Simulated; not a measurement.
**Geometry relaxation of C$_{2}$H$_{7}$AlS**

C$_{2}$H$_{7}$AlS, computed with RKS PBE0-D4/def2-TZVP.

Figures and captions count atoms from 1; the log counts them from 0 in places.

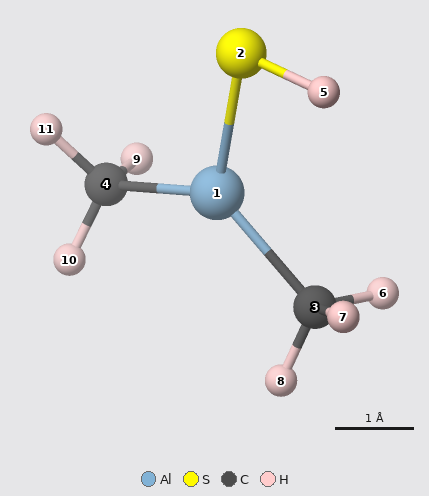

Fig. 1: The starting structure (ball-and-stick view, seen at a tilt; atoms are numbered from 1 in the order of the input). Sticks mark near contacts.

### The input
```yaml
crystal:
  periodic: [false, false, false]
  atoms:
    - {symbol: Al, position_ang: [0.395037, 0.138255, 0.157329]}
    - {symbol: S, position_ang: [2.041688, 1.345734, -0.670133]}
    - {symbol: C, position_ang: [-1.212716, 1.044896, 0.789077]}
    - {symbol: C, position_ang: [0.765918, -1.761539, 0.379794]}
    - {symbol: H, position_ang: [1.377729, 2.508490, -0.560279]}
    - {symbol: H, position_ang: [-1.069827, 1.402216, 1.814664]}
    - {symbol: H, position_ang: [-1.465472, 1.916066, 0.178843]}
    - {symbol: H, position_ang: [-2.078948, 0.376992, 0.800597]}
    - {symbol: H, position_ang: [1.138054, -1.961628, 1.390424]}
    - {symbol: H, position_ang: [-0.131906, -2.371876, 0.245328]}
    - {symbol: H, position_ang: [1.526569, -2.118214, -0.319356]}
basis:
  gaussian: {orbitals: def2-TZVP}
hamiltonian: {xc: pbe0, dispersion: d4}
relax: {f_tol: 0.005, max_steps: 200}
```

Hardware: 4 threads of Arm Neoverse V2, 23 GiB of memory available, shared host.

Launched with:
```bash
dft run in.yaml --threads 4 --pin off --events-out ev --progress --plain --max-ram 9574MiB
```

### The program's output
```
Functional definition: PBE0
  name "PBE0"
  cite "Adamo & Barone, J. Chem. Phys. 110, 6158 (1999) doi:10.1063/1.478522"
  cite "Perdew, Burke & Ernzerhof, Phys. Rev. Lett. 77, 3865 (1996) doi:10.1103/PhysRevLett.77.3865"
  parent pbe
  parameter a = 0.25
  parameter kappa = 0.804
  parameter beta = 0.06672455060314922
  exchange = (1 - a)*pbe_x(kappa = kappa, mu = beta*pi^2/3) + a*exact_x
  correlation = pbe_c(beta = beta)
1218 factors; their error is unknown
mean field evaluation 1: about -19602.7280 eV, gradient 7.1e1 eV
mean field evaluation 2: about -19599.2157 eV, gradient 7.4e1 eV
mean field evaluation 4: about -19613.9936 eV, gradient 3.2e0 eV
mean field evaluation 8: about -19614.0183 eV, gradient 2.9e-2 eV
mean field evaluation 16: about -19614.0460 eV, gradient 3.7e-5 eV
mean field -19614.04596876 eV, -720.8028944741 hartree, gradient 3.7e-5 eV, S^2 0.000000; 0 other end points of the search recorded, 0 dependent functions left out
the calculation of the forces begins
reference -19614.04600138 eV, -720.8028956728 hartree; 24, 24 occupied and 154, 154 virtual orbitals, 1218 factors
relax step   1: F+E_penalty+E_count = -19614.21986428 eV  Δ(F+E_penalty+E_count) = +0.000e0 eV  max|allowed force component| = 1.700e-1 eV/Å  Δτ_max = 0.0000 Å  (27 SCF iters, accepted)
these checks for a lower state are left out or cut short: starts, cluster_reference, orbital_swaps, neighbouring_geometries, increment
1218 factors; their error is unknown
mean field -19614.05033868 eV, -720.8030550656 hartree, gradient 9.3e-6 eV, S^2 0.000000; 0 other end points of the search recorded, 0 dependent functions left out
[... from here on the field's lines of each further geometry are left out, up to the last ...]
relax step   2: F+E_penalty+E_count = -19614.22430791 eV  Δ(F+E_penalty+E_count) = -4.444e-3 eV  max|allowed force component| = 3.586e-2 eV/Å  Δτ_max = 0.0431 Å  (28 SCF iters, accepted)
relax step   3: F+E_penalty+E_count = -19614.22488642 eV  Δ(F+E_penalty+E_count) = -5.785e-4 eV  max|allowed force component| = 1.630e-2 eV/Å  Δτ_max = 0.0183 Å  (30 SCF iters, accepted)
relax step   4: F+E_penalty+E_count = -19614.22516217 eV  Δ(F+E_penalty+E_count) = -2.758e-4 eV  max|allowed force component| = 1.999e-2 eV/Å  Δτ_max = 0.0163 Å  (29 SCF iters, accepted)
relax step   5: F+E_penalty+E_count = -19614.22536300 eV  Δ(F+E_penalty+E_count) = -2.008e-4 eV  max|allowed force component| = 3.149e-2 eV/Å  Δτ_max = 0.0340 Å  (29 SCF iters, accepted)
relax step   6: F+E_penalty+E_count = -19614.22554245 eV  Δ(F+E_penalty+E_count) = -1.795e-4 eV  max|allowed force component| = 4.256e-2 eV/Å  Δτ_max = 0.0265 Å  (28 SCF iters, accepted)
relax step   7: F+E_penalty+E_count = -19614.22575438 eV  Δ(F+E_penalty+E_count) = -2.119e-4 eV  max|allowed force component| = 5.254e-2 eV/Å  Δτ_max = 0.0295 Å  (29 SCF iters, accepted)
relax step   8: F+E_penalty+E_count = -19614.22596871 eV  Δ(F+E_penalty+E_count) = -2.143e-4 eV  max|allowed force component| = 6.494e-2 eV/Å  Δτ_max = 0.0350 Å  (28 SCF iters, accepted)
relax step   9: F+E_penalty+E_count = -19614.22602595 eV  Δ(F+E_penalty+E_count) = -5.724e-5 eV  max|allowed force component| = 7.824e-2 eV/Å  Δτ_max = 0.0360 Å  (29 SCF iters, accepted)
relax step  10: F+E_penalty+E_count = -19614.22630947 eV  Δ(F+E_penalty+E_count) = -2.835e-4 eV  max|allowed force component| = 7.085e-2 eV/Å  Δτ_max = 0.0193 Å  (29 SCF iters, accepted)
relax step  11: F+E_penalty+E_count = -19614.22654032 eV  Δ(F+E_penalty+E_count) = -2.308e-4 eV  max|allowed force component| = 4.859e-2 eV/Å  Δτ_max = 0.0187 Å  (28 SCF iters, accepted)
relax step  12: F+E_penalty+E_count = -19614.22684361 eV  Δ(F+E_penalty+E_count) = -3.033e-4 eV  max|allowed force component| = 2.749e-2 eV/Å  Δτ_max = 0.0512 Å  (29 SCF iters, accepted)
relax step  13: F+E_penalty+E_count = -19614.22692333 eV  Δ(F+E_penalty+E_count) = -7.972e-5 eV  max|allowed force component| = 7.202e-2 eV/Å  Δτ_max = 0.0606 Å  (28 SCF iters, accepted)
relax step  14: F+E_penalty+E_count = -19614.22708318 eV  Δ(F+E_penalty+E_count) = -1.599e-4 eV  max|allowed force component| = 3.929e-2 eV/Å  Δτ_max = 0.0061 Å  (31 SCF iters, accepted)
relax step  15: F+E_penalty+E_count = -19614.22720260 eV  Δ(F+E_penalty+E_count) = -1.194e-4 eV  max|allowed force component| = 1.367e-3 eV/Å  Δτ_max = 0.0087 Å  (29 SCF iters, accepted)
relax step  16: F+E_penalty+E_count = -19614.22725003 eV  Δ(F+E_penalty+E_count) = -4.744e-5 eV  max|allowed force component| = 1.496e-2 eV/Å  Δτ_max = 0.0213 Å  (29 SCF iters, accepted)
relax step  17: F+E_penalty+E_count = -19614.22728168 eV  Δ(F+E_penalty+E_count) = -3.165e-5 eV  max|allowed force component| = 2.782e-2 eV/Å  Δτ_max = 0.0271 Å  (29 SCF iters, accepted)
relax step  18: F+E_penalty+E_count = -19614.22731648 eV  Δ(F+E_penalty+E_count) = -3.480e-5 eV  max|allowed force component| = 1.928e-2 eV/Å  Δτ_max = 0.0108 Å  (30 SCF iters, accepted)
relax step  19: F+E_penalty+E_count = -19614.22735013 eV  Δ(F+E_penalty+E_count) = -3.365e-5 eV  max|allowed force component| = 6.430e-3 eV/Å  Δτ_max = 0.0204 Å  (28 SCF iters, accepted)
relax step  20: F+E_penalty+E_count = -19614.22736761 eV  Δ(F+E_penalty+E_count) = -1.749e-5 eV  max|allowed force component| = 4.279e-3 eV/Å  Δτ_max = 0.0205 Å  (29 SCF iters, accepted)
the calculation of the forces begins
reference -19614.05340937 eV, -720.8031679113 hartree; 24, 24 occupied and 154, 154 virtual orbitals, 1218 factors
relax step  21: F+E_penalty+E_count = -19614.22737243 eV  Δ(F+E_penalty+E_count) = -4.818e-6 eV  max|allowed force component| = 4.995e-3 eV/Å  Δτ_max = 0.0135 Å  (30 SCF iters, accepted)
1218 factors; their error is unknown
mean field evaluation 160: about -19602.7373 eV, gradient 7.1e1 eV
```

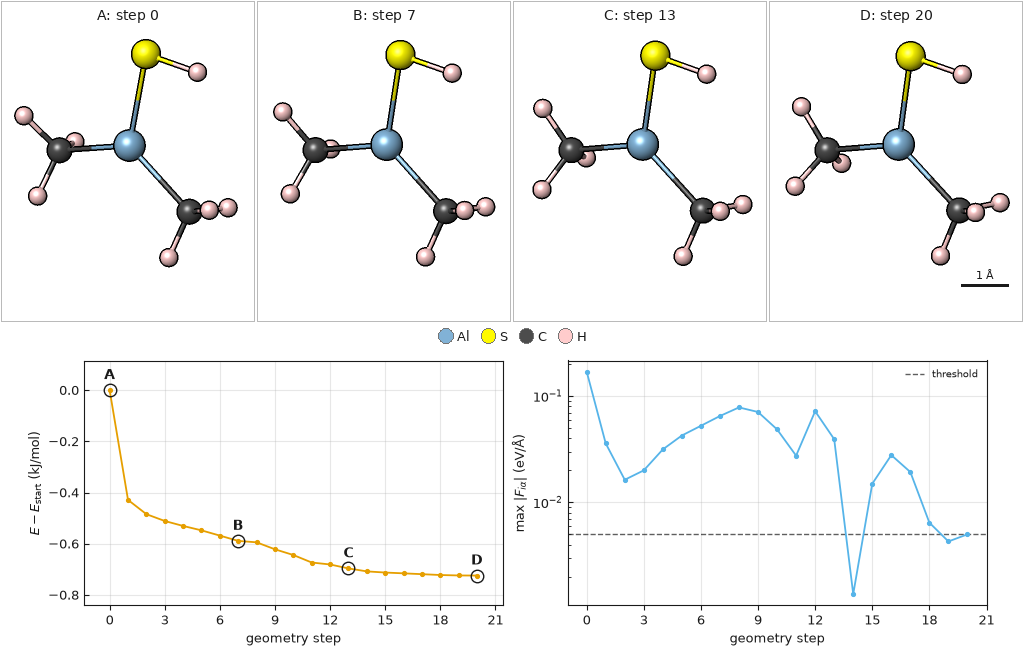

Fig. 2: Frames of the relaxation (ball-and-stick view, seen at a tilt) above the curves, on which the letters mark them (the first geometry is step 0 here and step 1 in the log).

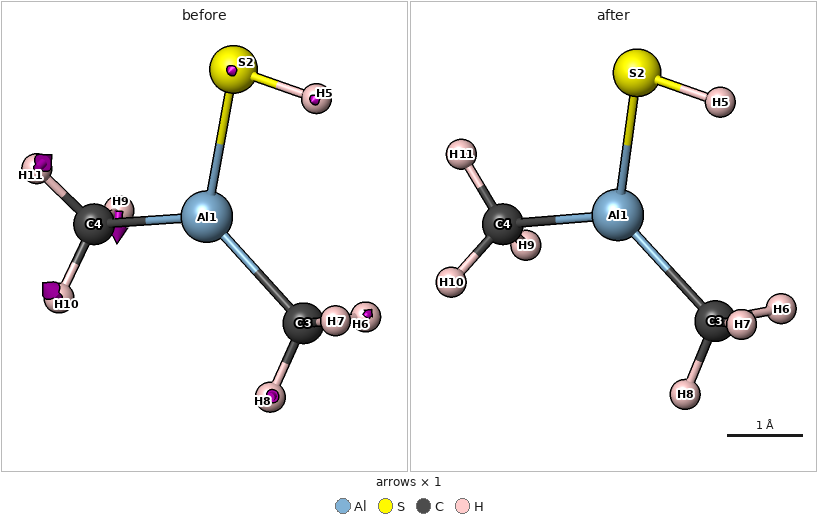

Fig. 3: Before (left) and after (right) the relaxation, at one scale (ball-and-stick view, seen at a tilt). The pink arrows give the displacements, at true length. The largest move after the best rigid fit is that of H9, 0.46 Å. By element the largest moves are H 0.46 Å, S 0.14 Å, C 0.08 Å, Al 0.05 Å. Distances before and after: Al1–S2 2.203 → 2.196 Å. After 20 geometry steps the energy has fallen by 0.72 kJ/mol. The largest force component goes from 0.17 to 0.005 eV/Å. (Atoms are counted from 1 in the order of the input.)

```
mean field -19614.05337701 eV, -720.8031667222 hartree, gradient 1.9e-5 eV, S^2 0.000000; 1 other end points of the search recorded, 0 dependent functions left out
the calculation of the forces begins
reference -19614.05340937 eV, -720.8031679113 hartree; 24, 24 occupied and 154, 154 virtual orbitals, 1218 factors
Total energy: -19614.22740479 eV, -720.8095621252 hartree
Atom 0 at     0.421684     0.147462     0.197487 Å, force    -0.000967     0.001684    -0.000079 eV/Å
Atom 1 at     1.978544     1.331429    -0.800390 Å, force     0.001538     0.000405     0.000544 eV/Å
Atom 2 at    -1.174508     1.052198     0.858958 Å, force    -0.001406     0.000126     0.002602 eV/Å
Atom 3 at     0.765870    -1.761122     0.372967 Å, force    -0.000052    -0.002852    -0.000353 eV/Å
Atom 4 at     1.313724     2.492951    -0.681535 Å, force    -0.000924    -0.001649    -0.000336 eV/Å
Atom 5 at    -0.975903     1.508372     1.835117 Å, force    -0.000726    -0.000425    -0.002043 eV/Å
Atom 6 at    -1.500985     1.855476     0.193027 Å, force     0.000494    -0.001176     0.000542 eV/Å
Atom 7 at    -2.010122     0.359373     0.991168 Å, force     0.001462     0.001612    -0.000269 eV/Å
Atom 8 at     0.691878    -2.078839     1.418260 Å, force     0.000873     0.000865    -0.004995 eV/Å
Atom 9 at     0.022063    -2.342220    -0.182736 Å, force     0.003488     0.001570     0.002575 eV/Å
Atom 10 at     1.753880    -2.045690     0.003965 Å, force    -0.003778    -0.000160     0.001812 eV/Å
Dipole moment:    -0.308406    -0.042764     0.162809 e Å
```

### Trajectory as extended XYZ (Å, eV, eV/Å), 10 of the 21 frames kept, from step=1 to step=21
```
11
Properties=species:S:1:pos:R:3:forces:R:3 step=1 energy=-19614.21986
Al    0.3950    0.1383    0.1573    0.1483   0.0739   0.1700
S     2.0417    1.3457   -0.6701   -0.0858  -0.0570  -0.0132
C    -1.2127    1.0449    0.7891   -0.0508  -0.0189  -0.0894
C     0.7659   -1.7615    0.3798   -0.0380  -0.0195  -0.0978
H     1.3777    2.5085   -0.5603   -0.0028  -0.0004  -0.0002
H    -1.0698    1.4022    1.8147    0.0304  -0.0084  -0.0009
H    -1.4655    1.9161    0.1788   -0.0072   0.0029   0.0099
H    -2.0789    0.3770    0.8006    0.0033   0.0091   0.0013
H     1.1381   -1.9616    1.3904   -0.0055   0.0290   0.0099
H    -0.1319   -2.3719    0.2453    0.0075  -0.0067   0.0034
H     1.5266   -2.1182   -0.3194    0.0006  -0.0041   0.0069
11
Properties=species:S:1:pos:R:3:forces:R:3 step=3 energy=-19614.22489
Al    0.4142    0.1452    0.1957   -0.0025   0.0016  -0.0086
S     2.0328    1.3428   -0.6822   -0.0115   0.0105  -0.0016
C    -1.2104    1.0456    0.7910    0.0044  -0.0024   0.0075
C     0.7661   -1.7619    0.3789    0.0046   0.0058   0.0032
H     1.3699    2.5065   -0.5678    0.0071  -0.0163  -0.0007
H    -1.0749    1.4145    1.8139   -0.0114   0.0050   0.0019
H    -1.4637    1.9094    0.1711    0.0063  -0.0032  -0.0012
H    -2.0715    0.3718    0.8047    0.0057  -0.0010  -0.0006
H     1.1239   -1.9794    1.3917   -0.0027  -0.0098  -0.0014
H    -0.1341   -2.3637    0.2249   -0.0006   0.0066  -0.0013
H     1.5340   -2.1115   -0.3155    0.0007   0.0033   0.0028
11
Properties=species:S:1:pos:R:3:forces:R:3 step=5 energy=-19614.22536
Al    0.4198    0.1469    0.2042   -0.0103   0.0068   0.0065
S     2.0226    1.3417   -0.7030    0.0137   0.0087  -0.0055
C    -1.2041    1.0461    0.8021    0.0048   0.0087   0.0234
C     0.7672   -1.7610    0.3811    0.0154  -0.0179   0.0220
H     1.3652    2.5074   -0.5818   -0.0022  -0.0120   0.0006
H    -1.0781    1.4298    1.8211    0.0043  -0.0092  -0.0162
H    -1.4604    1.9000    0.1697   -0.0056   0.0008  -0.0028
H    -2.0599    0.3658    0.8199   -0.0092  -0.0006  -0.0014
H     1.0812   -2.0022    1.4038   -0.0160   0.0130  -0.0315
H    -0.1291   -2.3552    0.1779    0.0162   0.0048  -0.0018
H     1.5618   -2.0998   -0.2887   -0.0111  -0.0031   0.0067
11
Properties=species:S:1:pos:R:3:forces:R:3 step=8 energy=-19614.22597
Al    0.4188    0.1479    0.1975    0.0065  -0.0010   0.0085
S     2.0148    1.3390   -0.7281   -0.0043  -0.0026   0.0004
C    -1.1981    1.0472    0.8152   -0.0067  -0.0001  -0.0089
C     0.7676   -1.7596    0.3787    0.0092  -0.0619   0.0099
H     1.3532    2.5019   -0.6069   -0.0005   0.0036  -0.0018
H    -1.0549    1.4363    1.8292    0.0031  -0.0004   0.0003
H    -1.4671    1.8969    0.1820   -0.0001  -0.0027   0.0046
H    -2.0529    0.3658    0.8507    0.0045   0.0036   0.0009
H     0.9940   -2.0118    1.4227   -0.0182   0.0159  -0.0649
H    -0.1064   -2.3565    0.0936    0.0538   0.0306   0.0158
H     1.6170   -2.0878   -0.2282   -0.0474   0.0150   0.0353
11
Properties=species:S:1:pos:R:3:forces:R:3 step=10 energy=-19614.22631
Al    0.4194    0.1476    0.1960    0.0003   0.0019   0.0050
S     2.0093    1.3395   -0.7384   -0.0013   0.0008  -0.0048
C    -1.1936    1.0479    0.8224   -0.0042  -0.0031   0.0006
C     0.7670   -1.7600    0.3769    0.0210  -0.0634   0.0207
H     1.3439    2.5013   -0.6258    0.0011  -0.0026   0.0020
H    -1.0399    1.4428    1.8328    0.0010  -0.0007  -0.0033
H    -1.4704    1.8939    0.1879    0.0000  -0.0021   0.0016
H    -2.0469    0.3655    0.8712    0.0029   0.0037  -0.0005
H     0.9400   -2.0205    1.4292   -0.0165   0.0157  -0.0709
H    -0.0894   -2.3574    0.0432    0.0500   0.0324   0.0168
H     1.6469   -2.0812   -0.1891   -0.0544   0.0174   0.0327
11
Properties=species:S:1:pos:R:3:forces:R:3 step=12 energy=-19614.22684
Al    0.4196    0.1467    0.1943   -0.0026   0.0147   0.0085
S     1.9986    1.3386   -0.7589    0.0087  -0.0051  -0.0053
C    -1.1881    1.0481    0.8319   -0.0038  -0.0015   0.0064
C     0.7667   -1.7607    0.3765    0.0086  -0.0207   0.0063
H     1.3388    2.5030   -0.6402   -0.0066  -0.0067   0.0029
H    -1.0219    1.4567    1.8350    0.0001  -0.0029  -0.0071
H    -1.4771    1.8850    0.1907    0.0001  -0.0008   0.0000
H    -2.0379    0.3633    0.9011    0.0006   0.0024   0.0004
H     0.8717   -2.0349    1.4327   -0.0049   0.0083  -0.0275
H    -0.0638   -2.3551   -0.0190    0.0161   0.0107   0.0053
H     1.6796   -2.0712   -0.1378   -0.0164   0.0018   0.0099
11
Properties=species:S:1:pos:R:3:forces:R:3 step=14 energy=-19614.22708
Al    0.4231    0.1483    0.2005   -0.0047  -0.0007  -0.0178
S     1.9942    1.3352   -0.7716   -0.0037   0.0009   0.0009
C    -1.1829    1.0496    0.8425    0.0049  -0.0017  -0.0011
C     0.7671   -1.7605    0.3754    0.0004   0.0393  -0.0002
H     1.3241    2.4948   -0.6631    0.0032   0.0003   0.0023
H    -1.0095    1.4693    1.8393   -0.0003   0.0050   0.0077
H    -1.4806    1.8785    0.1951    0.0006   0.0015  -0.0016
H    -2.0291    0.3625    0.9260   -0.0035  -0.0039   0.0004
H     0.8085   -2.0497    1.4298    0.0022  -0.0163   0.0313
H    -0.0367   -2.3480   -0.0779   -0.0168  -0.0140  -0.0133
H     1.7079   -2.0607   -0.0898    0.0178  -0.0103  -0.0087
11
Properties=species:S:1:pos:R:3:forces:R:3 step=17 energy=-19614.22728
Al    0.4211    0.1479    0.1953    0.0029  -0.0004   0.0067
S     1.9857    1.3333   -0.7886   -0.0012   0.0002  -0.0004
C    -1.1791    1.0507    0.8501   -0.0019   0.0002   0.0001
C     0.7669   -1.7601    0.3748   -0.0005  -0.0217   0.0043
H     1.3207    2.4947   -0.6703   -0.0001   0.0002  -0.0009
H    -0.9934    1.4838    1.8392    0.0004  -0.0013  -0.0037
H    -1.4891    1.8704    0.1965   -0.0007  -0.0010   0.0016
H    -2.0215    0.3612    0.9539    0.0023   0.0022  -0.0004
H     0.7531   -2.0620    1.4282   -0.0002   0.0073  -0.0278
H    -0.0104   -2.3466   -0.1277    0.0200   0.0103   0.0115
H     1.7323   -2.0539   -0.0450   -0.0211   0.0042   0.0090
11
Properties=species:S:1:pos:R:3:forces:R:3 step=19 energy=-19614.22735
Al    0.4220    0.1484    0.1976    0.0015  -0.0064  -0.0035
S     1.9834    1.3318   -0.7938   -0.0048   0.0023   0.0021
C    -1.1770    1.0517    0.8546    0.0008   0.0004   0.0008
C     0.7666   -1.7601    0.3738   -0.0006   0.0004   0.0032
H     1.3155    2.4918   -0.6779    0.0029   0.0022  -0.0013
H    -0.9862    1.4939    1.8387   -0.0003   0.0007  -0.0001
H    -1.4937    1.8649    0.1962    0.0001  -0.0003   0.0001
H    -2.0166    0.3607    0.9696    0.0012   0.0003  -0.0004
H     0.7242   -2.0698    1.4232   -0.0008  -0.0010   0.0017
H     0.0053   -2.3442   -0.1539   -0.0014   0.0002  -0.0012
H     1.7426   -2.0497   -0.0217    0.0015   0.0012  -0.0013
11
Properties=species:S:1:pos:R:3:forces:R:3 step=21 energy=-19614.22737
Al    0.4217    0.1475    0.1975   -0.0010   0.0017  -0.0001
S     1.9785    1.3314   -0.8004    0.0015   0.0004   0.0005
C    -1.1745    1.0522    0.8590   -0.0014   0.0001   0.0026
C     0.7659   -1.7611    0.3730   -0.0001  -0.0029  -0.0004
H     1.3137    2.4930   -0.6815   -0.0009  -0.0016  -0.0003
H    -0.9759    1.5084    1.8351   -0.0007  -0.0004  -0.0020
H    -1.5010    1.8555    0.1930    0.0005  -0.0012   0.0005
H    -2.0101    0.3594    0.9912    0.0015   0.0016  -0.0003
H     0.6919   -2.0788    1.4183    0.0009   0.0009  -0.0050
H     0.0221   -2.3422   -0.1827    0.0035   0.0016   0.0026
H     1.7539   -2.0457    0.0040   -0.0038  -0.0002   0.0018
```

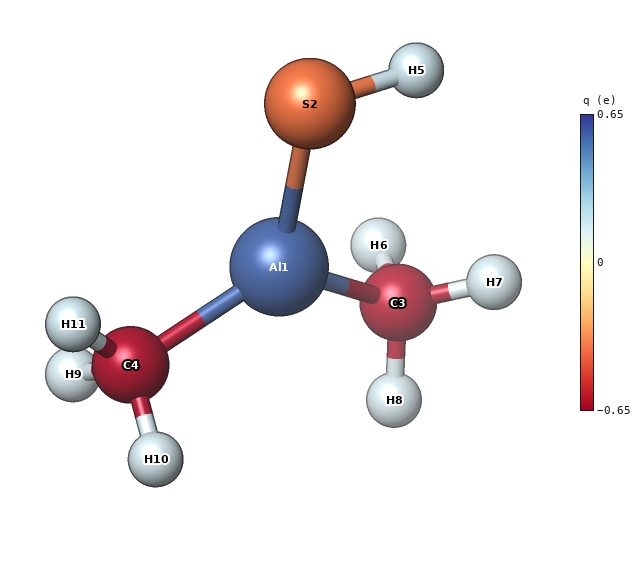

Fig. 4: Mulliken charges, as the colour of each atom (ball-and-stick view, seen at a tilt; atoms are numbered from 1 in the order of the input). By element: Al +0.56, S −0.36, C −0.61 and H +0.14 to +0.16 e.

### Summary

- outcome: converged
- total energy: −19614.2274 eV
- mean-field energy: −19614.0534 eV
- dispersion energy: −0.1740 eV
- SCF solution under orbital rotations: stable
- largest force (length of the vector) at the end: 0.005 eV/Å
- dipole moment: 1.69 D
- wall time: 46 s (CPU time 2.9 min)
- peak memory: 0.6 GiB
